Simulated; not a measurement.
## Screened interactions in SrMoO3 (Pm-3m)

Aim: U, U′ and J for the Mo t2g shell of SrMoO3 (Pm-3m).

Method: non-magnetic LDA, then constrained RPA, plane waves, PAW.

Report form: the programs' logs are mostly left out.

## (1) The structure

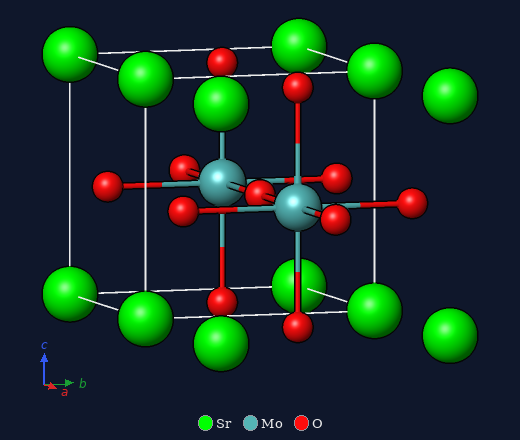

Start, viewed slightly off an axis; strontium green, molybdenum teal, oxygen red. 2×1×1 cells are drawn. Some periodic images of atoms are drawn too.

 The program's search for lower electronic states was switched off, so nothing shows that the state found is the lowest. The default PAW set here is soft_2. Its files were made with PBE.

## (2) LDA bands and orbital weights

This step: DFT, LDA, plane waves, PAW.

input.yaml

```yaml
crystal:
  lattice:
    - [0.0, -3.976, 0.0]
    - [0.0, 0.0, 3.976]
    - [-3.976, 0.0, 0.0]
  atoms:
    - { symbol: Sr, position: [0.0, 0.0, 0.0] }
    - { symbol: Mo, position: [0.5, 0.5, 0.5] }
    - { symbol: O, position: [0.5, 0.5, 0.0] }
    - { symbol: O, position: [0.5, 0.0, 0.5] }
    - { symbol: O, position: [0.0, 0.5, 0.5] }
kpoints:
  mp_grid: { grid: [8, 8, 8] }
  band_path:
    path:
      - [[0.0, 0.0, 0.0], [0.0, 0.5, 0.0], [0.5, 0.5, 0.0], [0.0, 0.0, 0.0], [0.5, 0.5, 0.5], [0.0, 0.5, 0.0]]
      - [[0.5, 0.5, 0.5], [0.5, 0.5, 0.0]]
    npoints: 10
hamiltonian:
  xc: lda
scf:
  occupations: { method: gaussian, width: 0.08 }
  n_extra_bands: 19
  max_iter: 150
  lower_state_search: "off"
output:
  eigenvalues: true
  fatbands: true
  write_density: true
  write_potential: true
  elf: true
  volumetric_format: npy
```

Run with:

```
$ dft run input.yaml --threads 16 --pin off --max-ram 36864MiB --backend cpu --events-out ev --progress --plain --runs-dir out
```

The job ended after 0.89 s (16 threads of Intel Xeon 6975P-C (Granite Rapids), shared host; peak memory 0.55 GiB).

Electronic bands along the path, in eV, zero at the Fermi level:

| point | band 18 | band 19 | band 20 | band 21 | band 22 | band 23 | band 24 | band 25 |
| --- | --- | --- | --- | --- | --- | --- | --- | --- |
| Γ | -3.88 | -3.88 | -3.88 | -1.98 | -1.98 | -1.98 | 1.79 | 1.79 |
| X | -5.26 | -4.17 | -4.17 | -1.78 | 0.71 | 0.71 | 1.81 | 3.81 |
| M | -4.91 | -4.89 | -3.45 | 0.74 | 0.74 | 1.49 | 2.95 | 4.48 |
| Γ | -3.88 | -3.88 | -3.88 | -1.98 | -1.98 | -1.98 | 1.79 | 1.79 |
| R | -3.37 | -3.37 | -3.37 | 1.79 | 1.79 | 1.79 | 3.41 | 3.41 |
| X | -5.26 | -4.17 | -4.17 | -1.78 | 0.71 | 0.71 | 1.81 | 3.81 |
| jump to R | -3.37 | -3.37 | -3.37 | 1.79 | 1.79 | 1.79 | 3.41 | 3.41 |
| M | -4.91 | -4.89 | -3.45 | 0.74 | 0.74 | 1.49 | 2.95 | 4.48 |

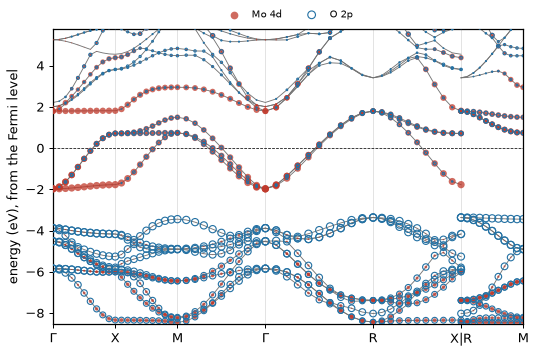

Electronic bands along the path; dots are coloured as in the legend, and their area grows with the weight.

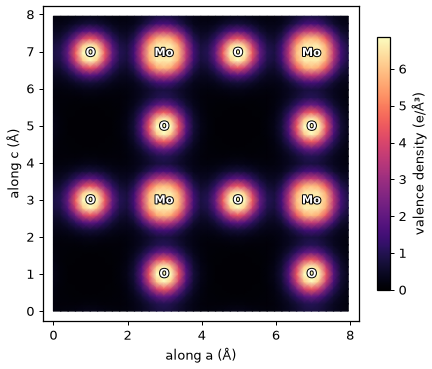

Valence density in the ac plane at fractional y = 0.500, with atoms of Mo and O within 0.2 Å of it. It is the smooth field of the valence electrons, not physical close to the nuclei. The map starts off the cell's origin, so that atoms lie inside it.

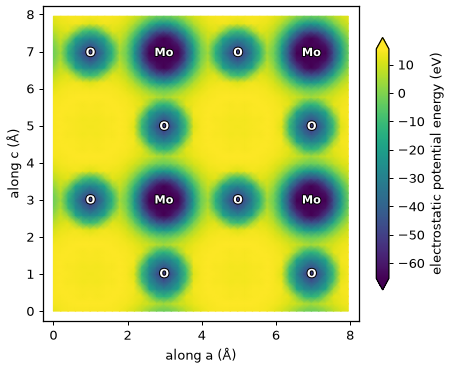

Electrostatic potential energy in the ac plane at fractional y = 0.500, with atoms of Mo and O within 0.2 Å of it. With pseudopotentials it is smooth inside the atoms' cores, unlike the true potential. The map starts off the cell's origin, so that atoms lie inside it.

## (3) Constrained RPA: Mo t2g, bands v1 to c2, 4×4×4 mesh, medium accuracy

Constrained RPA screens the interaction with every transition except those inside the target bands, which a later many-body model would treat itself.

This step: constrained RPA on LDA, plane waves, PAW.

input.yaml, the sections that differ from step 2:

```yaml
kpoints:
  mp_grid: { grid: [8, 8, 8] }
output:
  crpa:
    kmesh: [4, 4, 4]
    target_bands: [v1, c2]
    projections: [{ species: Mo, l: d, shell: 4, orbitals: [dxz, dyz, dxy] }]
  local_orbitals:
    kmesh: [8, 8, 8]
    orbitals: [{ species: Mo, l: d, shell: 4, orbitals: [dxz, dyz, dxy] }]
    window: { bands: [v1, c2] }
    seedname: lo
# crystal, hamiltonian, scf: as in step 2
```

Run time: 6.5 s. Hardware: 16 threads; peak memory 0.82 GiB.

Numbers from this step:

| Property | Result |
| --- | --- |
| U | 2.985 eV |
| U prime (inter-orbital) | 2.377 eV |
| J | 0.2913 eV |
| bare V | 11.63 eV |
| bare J | 0.4057 eV |
| stated bound on U | 0.003573 eV |
| U over bare V | 0.2567 |
| electrons in the window | 2.000 |
| head of the constrained inverse dielectric matrix | 0.1939 |
| least eigenvalue of the projection's overlap | 0.5944 |
| target functions | 3 |
| bands in the sums | 46 |
| r.m.s. miss of the model bands | 0.001095 eV |
| width of the target bands | 3.771 eV |
| weight of the projected orbitals in the window | 0.7208 |

On the Mo t2g shell, screening brings the on-site interaction from 11.6 eV down to U = 2.99 eV.

Kanamori averages over each shell's functions. Crpa shells, by row:

| site | element | shell | orbitals | U (eV) | U' (eV) | J (eV) | bare V (eV) | bare V' (eV) | bare J (eV) | bound on U (eV) |
| --- | --- | --- | --- | --- | --- | --- | --- | --- | --- | --- |
| 2 | Mo | 4D | 3 | 2.985 | 2.377 | 0.2913 | 11.63 | 10.73 | 0.4057 | 0.003573 |

Density-density elements U_iijj, eV. U matrix, by row:

| orbital | Mo2 dxz | Mo2 dyz | Mo2 dxy |
| --- | --- | --- | --- |
| Mo2 dxz | 2.985 | 2.377 | 2.377 |
| Mo2 dyz | 2.377 | 2.985 | 2.377 |
| Mo2 dxy | 2.377 | 2.377 | 2.985 |

Exchange elements U_ijji, eV. J matrix, by row:

| orbital | Mo2 dxz | Mo2 dyz | Mo2 dxy |
| --- | --- | --- | --- |
| Mo2 dxz | - | 0.291 | 0.291 |
| Mo2 dyz | 0.291 | - | 0.291 |
| Mo2 dxy | 0.291 | 0.291 | - |

Projected local orbitals of the target window. Electronic bands along the path, in eV, zero at the Fermi level; # counts the bands kept:

| point | #1 | #2 | #3 |
| --- | --- | --- | --- |
| Γ | -1.98 | -1.98 | -1.98 |
| X | -1.78 | 0.71 | 0.71 |
| M | 0.74 | 0.74 | 1.49 |
| Γ | -1.98 | -1.98 | -1.98 |
| R | 1.79 | 1.79 | 1.79 |
| X | -1.78 | 0.71 | 0.71 |
| jump to R | 1.79 | 1.79 | 1.79 |
| M | 0.74 | 0.74 | 1.49 |

The same for Kohn-Sham, solved directly:

| point | #1 | #2 | #3 |
| --- | --- | --- | --- |
| Γ | -1.98 | -1.98 | -1.98 |
| X | -1.78 | 0.71 | 0.71 |
| M | 0.74 | 0.74 | 1.49 |
| Γ | -1.98 | -1.98 | -1.98 |
| R | 1.79 | 1.79 | 1.79 |
| X | -1.78 | 0.71 | 0.71 |
| R | 1.79 | 1.79 | 1.79 |
| M | 0.74 | 0.74 | 1.49 |

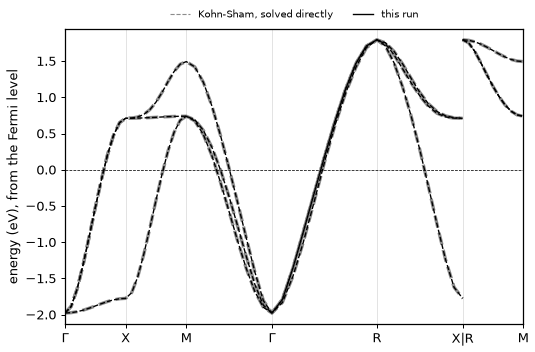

Electronic bands along the path; dashed: Kohn-Sham, solved directly.

Onsite levels, by row:

| orbital | level less Fermi level (eV) |
| --- | --- |
| Mo2 dxz | 0.2555 |
| Mo2 dyz | 0.2555 |
| Mo2 dxy | 0.2555 |

Largest distinct elements between sites. Hoppings, by row:

| from | to | cell | distance (Å) | t (eV) |
| --- | --- | --- | --- | --- |
| Mo2 dxy | Mo2 dxy | 1 0 0 | 3.976 | -0.4055 |
| Mo2 dxz | Mo2 dxz | 0 -1 -1 | 5.623 | -0.1029 |
| Mo2 dyz | Mo2 dyz | 0 0 -1 | 3.976 | -0.0441 |
| Mo2 dxy | Mo2 dxy | 0 0 2 | 7.952 | 0.0199 |
| Mo2 dxy | Mo2 dxy | -2 0 -1 | 8.891 | -0.0136 |
| Mo2 dyz | Mo2 dxy | 0 -1 1 | 5.623 | 0.0113 |
| Mo2 dyz | Mo2 dyz | 2 -2 0 | 11.25 | -0.0072 |
| Mo2 dxy | Mo2 dxy | -1 -1 1 | 6.887 | -0.0061 |
| Mo2 dxy | Mo2 dyz | -1 -1 1 | 6.887 | 0.0054 |
| Mo2 dxy | Mo2 dxy | 0 -1 -1 | 5.623 | 0.0047 |
| Mo2 dyz | Mo2 dyz | 0 2 1 | 8.891 | 0.0038 |
| Mo2 dxz | Mo2 dxz | 0 -3 0 | 11.93 | -0.003 |

## (4) Constrained RPA: Mo t2g + anion p, bands v10 to c2, 4×4×4 mesh, medium accuracy

input.yaml, the sections that differ from step 3:

```yaml
output:
  crpa:
    kmesh: [4, 4, 4]
    target_bands: [v10, c2]
    projections:
      - { species: Mo, l: d, shell: 4, orbitals: [dxz, dyz, dxy] }
      - { species: O, l: p, shell: 2 }
  local_orbitals:
    kmesh: [8, 8, 8]
    orbitals:
      - { species: Mo, l: d, shell: 4, orbitals: [dxz, dyz, dxy] }
      - { species: O, l: p, shell: 2 }
    window: { bands: [v10, c2] }
    seedname: lo
# crystal, kpoints, hamiltonian, scf: as in step 3
```

Wall time 26 s (16 threads); peak memory 1.1 GiB.

Numbers from this step:

- U: 4.966 eV
- U prime (inter-orbital): 4.082 eV
- J: 0.4515 eV
- bare V: 14.37 eV
- bare J: 0.6071 eV
- stated bound on U: 0.006759 eV
- U over bare V: 0.3454
- electrons in the window: 20.00
- head of the constrained inverse dielectric matrix: 0.2435
- least eigenvalue of the projection's overlap: 0.5762
- target functions: 12
- bands in the sums: 46
- r.m.s. miss of the model bands: 4.33e-4 eV
- width of the target bands: 10.25 eV
- weight of the projected orbitals in the window: 0.9497

On the Mo t2g shell, screening brings the on-site interaction from 14.4 eV down to U = 4.97 eV.

Kanamori averages over each shell's functions. Crpa shells, by row:

| site | element | shell | orbitals | U (eV) | U' (eV) | J (eV) | bare V (eV) | bare V' (eV) | bare J (eV) | bound on U (eV) |
| --- | --- | --- | --- | --- | --- | --- | --- | --- | --- | --- |
| 2 | Mo | 4D | 3 | 4.966 | 4.082 | 0.4515 | 14.37 | 13.2 | 0.6071 | 0.006759 |
| 3 | O | 2P | 3 | 6.031 | 4.669 | 0.6247 | 18.01 | 16.21 | 0.8207 | 0.01127 |
| 4 | O | 2P | 3 | 6.031 | 4.669 | 0.6247 | 18.01 | 16.21 | 0.8207 | 0.01127 |
| 5 | O | 2P | 3 | 6.031 | 4.669 | 0.6247 | 18.01 | 16.21 | 0.8207 | 0.01127 |

Projected local orbitals of the target window. The electronic bands at the labelled points (eV, zero at the Fermi level; # counts the bands kept):

| point | #7 | #8 | #9 | #10 | #11 | #12 |
| --- | --- | --- | --- | --- | --- | --- |
| Γ | -3.88 | -3.88 | -3.88 | -1.98 | -1.98 | -1.98 |
| X | -5.26 | -4.17 | -4.17 | -1.78 | 0.71 | 0.71 |
| M | -4.91 | -4.89 | -3.45 | 0.74 | 0.74 | 1.49 |
| Γ | -3.88 | -3.88 | -3.88 | -1.98 | -1.98 | -1.98 |
| R | -3.37 | -3.37 | -3.37 | 1.79 | 1.79 | 1.79 |
| X | -5.26 | -4.17 | -4.17 | -1.78 | 0.71 | 0.71 |
| jump to R | -3.37 | -3.37 | -3.37 | 1.79 | 1.79 | 1.79 |
| M | -4.91 | -4.89 | -3.45 | 0.74 | 0.74 | 1.49 |

The same for Kohn-Sham, solved directly:

| point | #7 | #8 | #9 | #10 | #11 | #12 |
| --- | --- | --- | --- | --- | --- | --- |
| Γ | -3.88 | -3.88 | -3.88 | -1.98 | -1.98 | -1.98 |
| X | -5.26 | -4.17 | -4.17 | -1.78 | 0.71 | 0.71 |
| M | -4.91 | -4.89 | -3.45 | 0.74 | 0.74 | 1.49 |
| Γ | -3.88 | -3.88 | -3.88 | -1.98 | -1.98 | -1.98 |
| R | -3.37 | -3.37 | -3.37 | 1.79 | 1.79 | 1.79 |
| X | -5.26 | -4.17 | -4.17 | -1.78 | 0.71 | 0.71 |
| R | -3.37 | -3.37 | -3.37 | 1.79 | 1.79 | 1.79 |
| M | -4.91 | -4.89 | -3.45 | 0.74 | 0.74 | 1.49 |

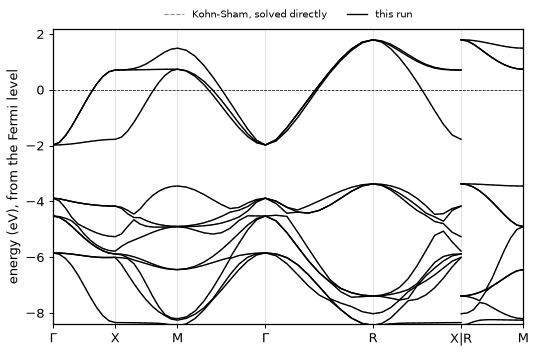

Electronic bands along the path; dashed: Kohn-Sham, solved directly.

Onsite levels, by row:

| orbital | level less Fermi level (eV) |
| --- | --- |
| Mo2 dxz | -1.615 |
| Mo2 dyz | -1.615 |
| Mo2 dxy | -1.615 |
| O3 pz | -4.588 |
| O3 px | -6.702 |
| O3 py | -4.588 |
| O4 pz | -6.702 |
| O4 px | -4.588 |
| O4 py | -4.588 |
| O5 pz | -4.588 |
| O5 px | -4.588 |
| O5 py | -6.702 |

Largest distinct elements between sites. Hoppings, by row:

| from | to | cell | distance (Å) | t (eV) |
| --- | --- | --- | --- | --- |
| Mo2 dyz | O4 py | 0 1 0 | 1.988 | -1.552 |
| O5 py | O5 py | -1 0 0 | 3.976 | 0.8596 |
| O4 py | O4 py | 0 -1 0 | 3.976 | -0.2635 |
| O5 py | O4 py | -1 0 0 | 2.811 | 0.1841 |
| O5 px | O3 py | 0 0 0 | 2.811 | -0.1707 |
| O4 py | O3 py | 0 0 1 | 2.811 | -0.0707 |
| O3 py | O3 py | -1 -1 0 | 5.623 | 0.0606 |
| Mo2 dxy | Mo2 dxy | -1 0 0 | 3.976 | -0.0533 |
| O4 pz | O3 px | 0 -1 0 | 2.811 | 0.0519 |
| O5 py | O5 py | -2 0 0 | 7.952 | 0.0518 |
| O3 py | O3 pz | -1 1 0 | 5.623 | 0.0513 |
| O5 px | O5 px | 0 0 -1 | 3.976 | 0.0443 |

## (5) The windows together

Times are wall times on 16 threads of Intel Xeon 6975P-C (Granite Rapids), shared host, good to a factor of about two.

| target | bands | functions | width (eV) | bare V (eV) | U (eV) | U′ (eV) | J (eV) | U/V | time |
| --- | --- | --- | --- | --- | --- | --- | --- | --- | --- |
| Mo t2g | v1–c2 | 3 | 3.77 | 11.63 | 2.99 | 2.38 | 0.29 | 0.26 | 6.5 s |
| Mo t2g + anion p | v10–c2 | 12 | 10.25 | 14.37 | 4.97 | 4.08 | 0.45 | 0.35 | 26 s |

## (6) Beside a published calculation

Published values for Mo t2g (constrained RPA on LDA, LAPW basis, projected t2g orbitals; Vaugier, Jiang, Biermann, Phys. Rev. B 86, 165105 (2012), Table III, arXiv:1206.3533):

| quantity | here (eV) | published (eV) | difference (%) |
| --- | --- | --- | --- |
| U | 2.99 | 3 | +0 |
| J | 0.29 | 0.31 | −6 |
| bare V | 11.63 | 11.6 | +0 |

## (7) Summary of results

* Mo t2g: U 2.99 eV, U′ 2.38 eV, J 0.29 eV, bare V 11.6 eV
* Mo t2g + anion p: U 4.97 eV, U′ 4.08 eV, J 0.45 eV, bare V 14.4 eV
* method: constrained RPA on non-magnetic LDA, 4×4×4 mesh, static; search for lower states off

**Reading.** For Mo t2g, screening cuts the on-site interaction from 11.63 eV to 2.99 eV (26 %), while J goes only from 0.41 eV to 0.29 eV: the monopole is screened far more than the multipoles. U − 2J differs from U′ by +0.03 eV, so the Kanamori relation holds well. U is 0.79 times the width of the target bands. With the window Mo t2g + anion p U becomes 4.97 eV and the bare V 14.37 eV, so U/V goes from 0.26 to 0.35. The published U of 3 eV, itself a calculation in another basis and with its own orbitals, lies +0.01 eV from this one. The parent state is non-magnetic and the interaction static (zero frequency); U depends on the window and the orbitals, so it belongs to this model alone. The bands cross the Fermi level under this constraint, which need not be the crystal's state: magnetic order, correlation or a lattice distortion may open a gap. A window that holds the anion p bands defines a model with explicit ligands; its U belongs to that model and is not the U of DFT+U.

[Paths, hosts, dates, memory and timing lines, banners, echoed tables and standing remarks are left out of the program output.]

[Logs are printed without paths, hosts, clocks, repeated set-up lines and the standing remarks that a program may print on its own settings, such as how far it seeks lower states.]

[Runs of the session that timed out or met a known fault of the program may be left out.]

[Hosts, paths, dates, database ids (printed as entryN), source tags and the programs' standing remarks are cut or masked in the printed files.]
